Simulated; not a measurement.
# SnF: what a guessed cell relaxes into, part 2 of 2

Where does this trial cell of SnF go when cell and atoms are let free?

DFT PBE, scalar-relativistic, plane waves, PAW.

### 4 Relaxation repeated from the relaxed cell

input.yaml reads:

```yaml
crystal:
  lattice:
    - [3.3218191664, 0.0, 0.0]
    - [0.0, 3.3218191664, 0.0]
    - [0.0, 0.0, 3.3218191664]
  atoms:
    - { symbol: Sn, position: [0.5, 0.5, 0.5] }
    - { symbol: F, position: [0.0, 0.0, 0.0] }
basis:
  ecutwfc: 420
kpoints:
  mp_grid: { grid: [16, 16, 16] }
hamiltonian:
  xc: pbe
scf:
  occupations: { method: gaussian, width: 0.1 }
output:
  forces: true
  stress: true
  eigenvalues: true
  write_density: true
  write_potential: true
  elf: true
  volumetric_format: npy
relax:
  adjacent_minimum: "off"
  f_tol: 0.01
  max_steps: 80
  cell: { stress_tol: 0.05 }
```

Run with:

```console
$ dft run input.yaml --threads 1 --pin off --max-ram 2560MiB --backend cpu --events-out ev --progress --plain --runs-dir out
```

Log, cut to the lines that bear on the results:

```text
Warning: RAYON_NUM_THREADS=1 ignored (pool sized by the plan → 1); use --threads N
[...]
Pseudopotentials: kind: paw
Pseudopotential: Sn, paw, valence charge 14, recommended cutoff 420 eV (normal), Sn.paw
Pseudopotential: F, paw, valence charge 7, recommended cutoff 420 eV (normal), F.paw
Functional definition: PBE
[...]
Crystal: 2 atoms, lattice volume = 36.655 Å³
Basis set: ecut = 420 eV, 739 PW (Γ), exchange–correlation on 48×48×48 points (8 copies of the dense FFT grid, shifted against one another)
Bands: 15, of which v1, the nominal top of the filled ones, is band 11 counted from 1 (10 counted from 0)
Symmetry: 48 space group operations
Space group: Pm-3m (ITA 221), of the structure as read, at distance tolerance 3.3e-5 Å
k-points: 165 of 4096
[...]
SCF iter   1: F=—  HF=-6831.937866 eV  |F-HF|=—  |Δ(HF+E_count)|=         —  Δρ=1.42e-3  dr2=5.47e-4  ethr=1.77e-3  ⟨swp⟩=5.1  Hψ=12358  notcnv=0
[...]
  atom   1  Sn     0.00000000    -0.00000000    -0.00000000
  atom   2  F      0.00000000     0.00000000     0.00000000
[...]
--- Stress (GPa, compression-positive) ---
       -0.005300       0.000000       0.000000
        0.000000      -0.005300       0.000000
       -0.000000       0.000000      -0.005300
  P = ⅓ Tr σ = -0.0053 GPa (-0.053 kbar)
--- Band table (eV; the first three rows and the last of 165) ---
  k-point 0: bands = ["-14.0217", "-12.9002", "-12.9002", "-12.7054", "-12.7054", "-12.7054", "0.3917", "4.5591", "4.5591", "4.5591", "14.5536", "14.5536", "14.5536", "16.3100", "16.3100"]
[...]
--- Relaxed structure (1 steps of the walk, 1 accepted, 1 SCFs on fresh bases) ---
  F+E_penalty+E_count = -6831.93699115 eV   max|allowed force component| = 1.696e-29 eV/Å   (the final SCF, on the basis selected at the relaxed cell)
  cell:  # Å, volume = 36.6546 Å³
    - [3.3218191664, 0.0, 0.0]
    - [0.0, 3.3218191664, 0.0]
    - [0.0, 0.0, 3.3218191664]
  atoms:
    - { symbol: Sn, position: [0.5000000000000001, 0.5000000000000001, 0.5000000000000001] }
    - { symbol: F, position: [0.0, 0.0, 0.0] }
```

It took 9 s on 1 thread of Arm Neoverse V2, shared host; peak memory 0.37 GiB.

Step by step:

| step | E - E(step 1) (eV/cell) | largest force component (eV/Å) | pressure (GPa) | volume (Å³) |
| --- | --- | --- | --- | --- |
| 1 | 0.0000 | 0.0000 | -0.01 | 36.65 |
| 2 | 0.0000 | 0.0000 | -0.01 | 36.65 |

Step 1 is the start. Step 2 repeats the geometry before it on a plane-wave basis chosen anew for that cell, so its energy need not be comparable with the rows above.

|  | before | after | change |
| --- | --- | --- | --- |
| a (Å) | 3.322 | 3.322 | 0.0 % |
| b (Å) | 3.322 | 3.322 | 0.0 % |
| c (Å) | 3.322 | 3.322 | 0.0 % |
| volume (Å³/atom) | 18.33 | 18.33 | 0.0 % |
| shortest distance (Å) | 2.877 | 2.877 | 0.0 % |
| space group (0.01 Å) | Pm-3m | Pm-3m | same |

Forces and stress were held to the start's 48 operations: a distortion of lower symmetry was not tested.

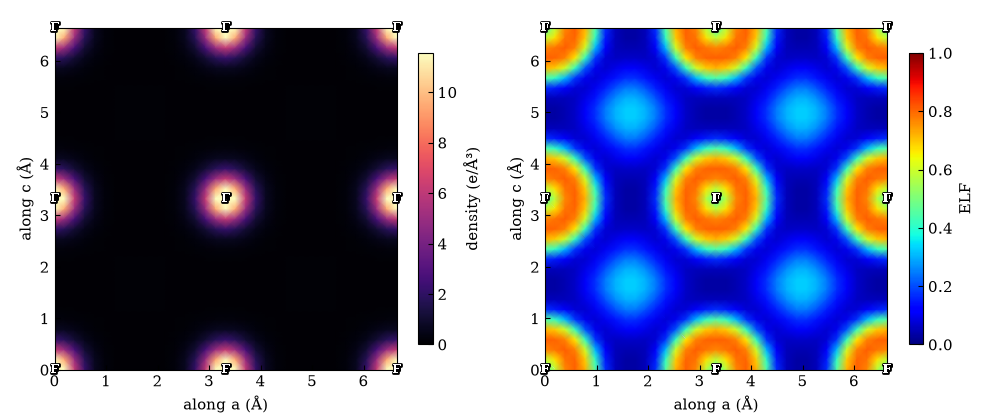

Density (left) and ELF (right) in a lattice plane of the grid's cell (edges 3.32 and 3.32 Å, at 0.000 of the third edge), which holds F. Only atoms in the plane are labelled; the density scale stops at 11.55 e/Å³. Both are smooth fields of the valence electrons: close to the nuclei they are not physical.

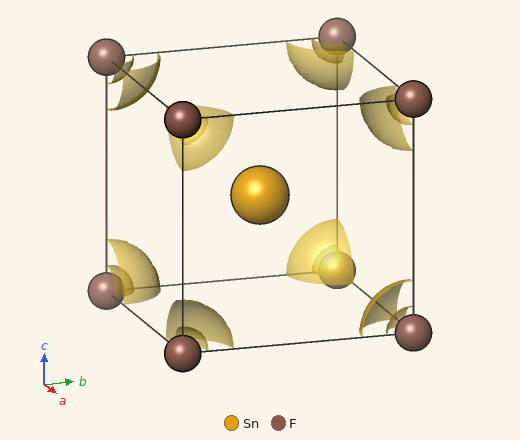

Surface of ELF = 0.75, drawn in one cell.

The highest ELF values outside the cores: 0.81 in the shell around F, 0.6 Å from F.

### 5 What came out

This closing draws on all 2 parts. Changes of volume or cell count from the first structure of part 1.

| quantity | value |
| --- | --- |
| symmetry at the end (tolerance 0.05 Å) | space group Pm-3m (No. 221) |
| conventional cell | a = 3.322 Å, b = 3.322 Å, c = 3.322 Å, α = 90.00°, β = 90.00°, γ = 90.00° |
| volume | 18.33 Å³/atom |
| energy over the elements (uncorrected; H, N, O, F and Cl as molecules), grey Sn | -1.06 eV/atom |
| gap on the mesh | none (metal) |

**Reading.** The space group Pm-3m (No. 221) is kept, and the volume per atom shrinks by 8.1 % from the first guess. A negative formation energy is needed for stability but isn't enough; other structures and compounds were not set against it here. No finished test with a distortion of lower symmetry is shown, so the end may be a saddle point. Spin polarisation is off in the runs that give these values; a magnetic solution could lie lower.
